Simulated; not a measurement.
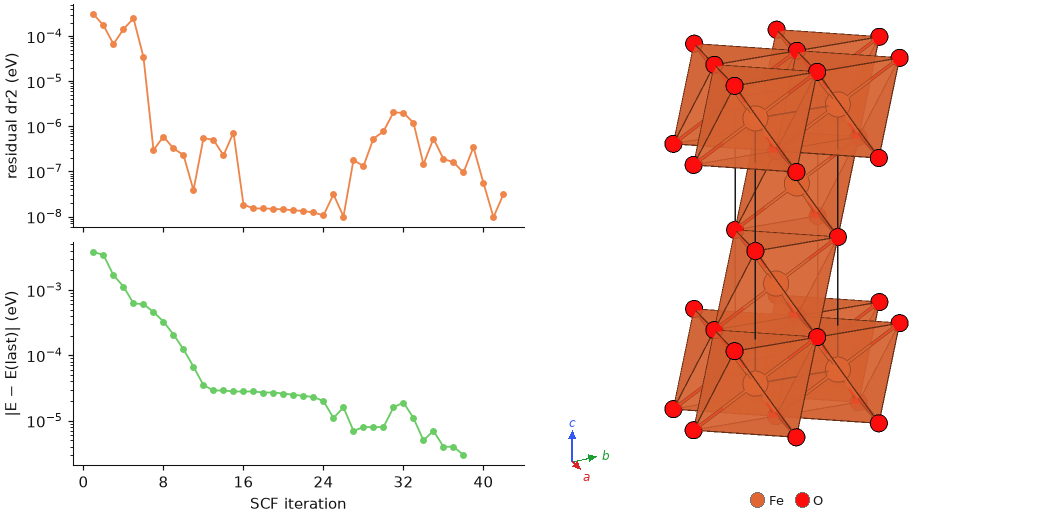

Beside the plot: the structure in its conventional cell.

The plot shows the SCF iterations of a calculation: density residual dr2, distance of the Harris–Foulkes energy from its last value. The run starts from the density of an earlier run. Energy differences below 3 × 10⁻⁶ eV aren't drawn.

- system: FeO (R-3m, 2 atoms in the cell)
- method: DFT PBE+U, spin-orbit coupling, plane waves, PAW; cutoff 420 eV, 10×10×10 k-mesh, Gaussian smearing of 0.05 eV, U = 5 eV on Fe d

Did the calculation converge?

Answer. It did not finish: the time limit cut it off after 42 iterations. The residual wanders between about 10⁻⁸ and 2 × 10⁻⁶ over the last 15 steps, with no lasting fall. After iteration 37 the program gave up density mixing and went on by direct minimisation of the free energy.

Read the residual at the first and at the last step drawn.

Answer. It starts near 3 × 10⁻⁴ and ends near 3 × 10⁻⁸ eV.

Timing: the PBE+U single point with spin-orbit coupling behind this (2 atoms in its input) was stopped at its time limit after 2.9 min of wall time on 4 threads of Arm Neoverse V1, with a peak memory of 2.1 GiB. The host was shared, and the program was a development build.
